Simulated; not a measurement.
# Structure of BaC₂

BaC₂, tetragonal, space group I4/mmm (No. 139), a = 4.267 Å and c = 7.125 Å. The picture shows the structure after relaxing cell and atoms with PBEsol with D3(BJ) dispersion.

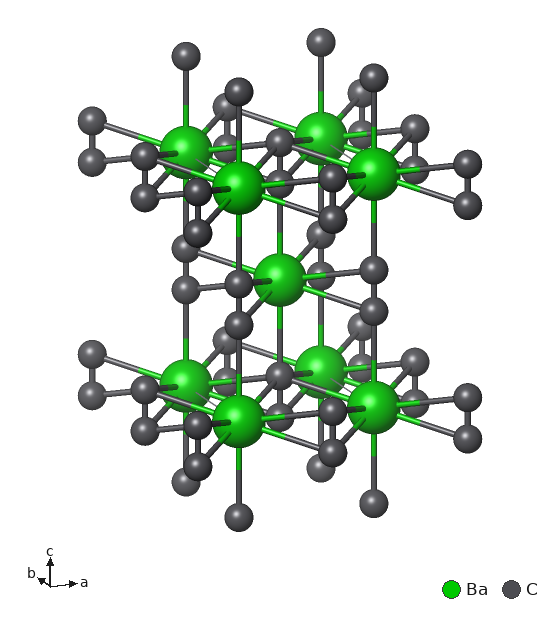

Atoms beyond the cell are drawn where they complete the neighbours of those inside.

Each Ba has ten C neighbours, two at 2.93 Å and eight at 3.08 Å. Each C is bound to five Ba and one C. Taken together, the bonds run through the whole crystal in three dimensions.

With 2 formula units in a cell of 129.8 Å³ the density is 4.13 g/cm³. The run says nothing on whether this crystal structure is the stable one.

Measured cost: 8.9 s on 4 threads of Intel Xeon 6975P-C (Granite Rapids), shared host (cell relaxation, PBEsol+D3(BJ), BaC2, 3 atoms, k-mesh 8×8×8, cutoff 420 eV).
